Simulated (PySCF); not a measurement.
# F2 (SMILES FF): wB97X/cc-pVTZ

What is the vertical ionisation energy of F2 at wB97X/cc-pVTZ? The job is set up through a Python script.

Program for the calculation: PySCF 2.14.0.

1 further run of the same task is left out (set aside as unsound or not needed). Runs told in other sessions of the task aren't counted.

**What was measured.**

NIST CCCBDB; in doubt, as an older value, an estimate or one at odds with other calculations quotes, for the gas: vertical ionisation energy 15.7 eV.

How close the calculation comes is told below.

**1. The molecule**

F2 has 2 atoms, charge 0, and is taken as a singlet. As SMILES, `FF`. Geometry: relaxed at PBE0-D4/def2-TZVP.

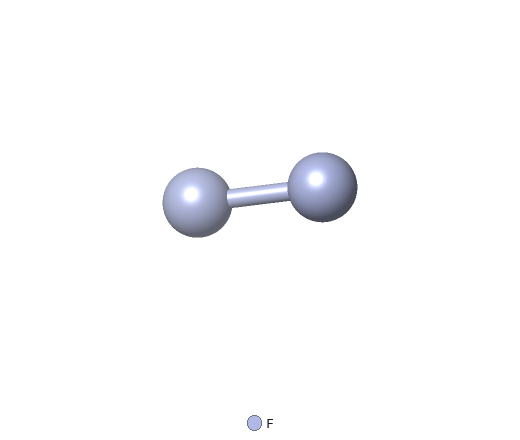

Viewed from a chosen angle; fluorine light blue.

**2. The energy at wB97X/cc-pVTZ**

File input.py:

```python
# FF
from pyscf import gto, dft

system = gto.M(
    atom='''
F     -1.103411     0.401378    -0.557469
F      1.103411    -0.401378     0.557469
''',
    max_memory=1860,
    charge=0,
    unit='bohr',
    spin=0,
    verbose=3,
    basis='cc-pvtz',
)

mf = dft.RKS(system)
mf.xc = 'wb97x'
mf.grids.level = 5
mf.conv_tol = 1e-10
mf.kernel()
if not mf.converged:
    mf = mf.newton().run(mf.mo_coeff, mf.mo_occ)

etot = mf.e_tot
print(f'total energy: {etot:.8f} hartree')
```

On the command line:

```sh
$ OMP_NUM_THREADS=1 python input.py
```

The log of the run:

```text
<dir> SyntaxWarning: invalid escape sequence '\W'
  S = {(paw_set(r)[0], bool(re.search(r"spin_orbit\W+true|paw_fr", str((r.get("files") or {}).get("input") or "")) or re.search("(?i)spin.orbit\W+(value\W+)?(true|yes)|value\W+spin-orbit", json.dumps(r.get("inputs"), default=str)))) for r in records}
converged SCF energy = -199.538976539005
total energy: -199.53897654 hartree
```

Wall time 3.9 s (1 thread of Arm Neoverse V1, shared host); peak memory 0.28 GiB.

**3. The doublet cation**

File job.py:

```python
from pyscf import gto, dft

mol = gto.M(
    atom='''
F     -1.103411     0.401378    -0.557469
F      1.103411    -0.401378     0.557469
''',
    verbose=3,
    spin=1,
    charge=1,
    max_memory=1860,
    basis='cc-pvtz',
    unit='bohr',
)

mf = dft.UKS(mol)
mf.xc = 'wb97x'
mf.conv_tol = 1e-10
mf.grids.level = 5
mf.kernel()
if not mf.converged:
    mf = mf.newton().run(mf.mo_coeff, mf.mo_occ)

energy = mf.e_tot
print('Final energy', energy)
```

On the command line:

```sh
$ OMP_NUM_THREADS=1 python job.py
```

The log of the run:

```text
<dir> SyntaxWarning: invalid escape sequence '\W'
  S = {(paw_set(r)[0], bool(re.search(r"spin_orbit\W+true|paw_fr", str((r.get("files") or {}).get("input") or "")) or re.search("(?i)spin.orbit\W+(value\W+)?(true|yes)|value\W+spin-orbit", json.dumps(r.get("inputs"), default=str)))) for r in records}

WARN: HOMO -0.449049018191638 >= LUMO -0.449049018191639

converged SCF energy = -198.962548551294  <S^2> = 0.75302024  2S+1 = 2.003018
Final energy -198.9625485512935
```

Run time: 6.3 s. Hardware: 1 thread of Arm Neoverse V1, shared host; peak memory 0.3 GiB.

**4. Summary of results**

At wB97X/cc-pVTZ:

```
                                          quantity          value
                          singlet F2: total energy  -199.53898 Eh
                         singlet F2: dipole moment         0.00 D
                           singlet F2: HOMO energy      -14.03 eV
                           singlet F2: LUMO energy       -0.48 eV
                         singlet F2: HOMO–LUMO gap       13.55 eV
                      doublet cation: total energy  -198.96255 Eh
doublet cation: HOMO energy (highest over α and β)      -26.76 eV
 doublet cation: LUMO energy (lowest over α and β)      -17.37 eV
                              doublet cation: ⟨S²⟩          0.753
vertical ionisation energy (to the doublet cation)      15.685 eV
```

**Reading.** Removing an electron at fixed nuclei costs 15.69 eV (1513 kJ/mol). The negative HOMO energy of the first species, 14.03 eV, lies 1.66 eV below that difference. The measured vertical value is 15.70 eV (NIST CCCBDB; in doubt, as an older value, an estimate or one at odds with other calculations): this level is 0.01 eV (0.1 %) too low.
